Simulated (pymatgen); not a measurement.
# Simulated X-ray powder pattern of P

P is orthorhombic, space group Cmce (No. 64). This is a computed pattern, not a measured one: kinematic X-ray intensities for Mo Kα radiation (0.7107 Å) from 2° to 25°, with a B factor of 1.2 Å² and neutral spherical atoms. Lines under 1 % of the strongest are left out.

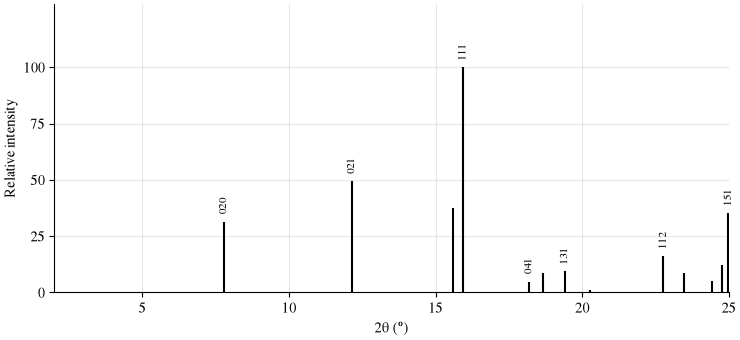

**Where would the line at 15.59° stand with Cu Kα radiation (1.54184 Å)?** The spacing stays at 2.621 Å, so sin θ = 1.54184 / (2 × 2.621) = 0.2941 and 2θ = 34.2°.

**Which spacing of lattice planes gives the strongest line?** d = λ / (2 sin θ) = 0.7107 / (2 × sin 7.970°) = 2.563 Å; the planes are (111).

**How many lines reach a fifth of the strongest?** Five: at 7.8°, 12.1°, 15.6°, 15.9° and 25.0°.

Cost of the run (pymatgen, X-ray powder pattern, P): 2.7 s of wall time on 1 thread of Arm Neoverse N1, shared host.
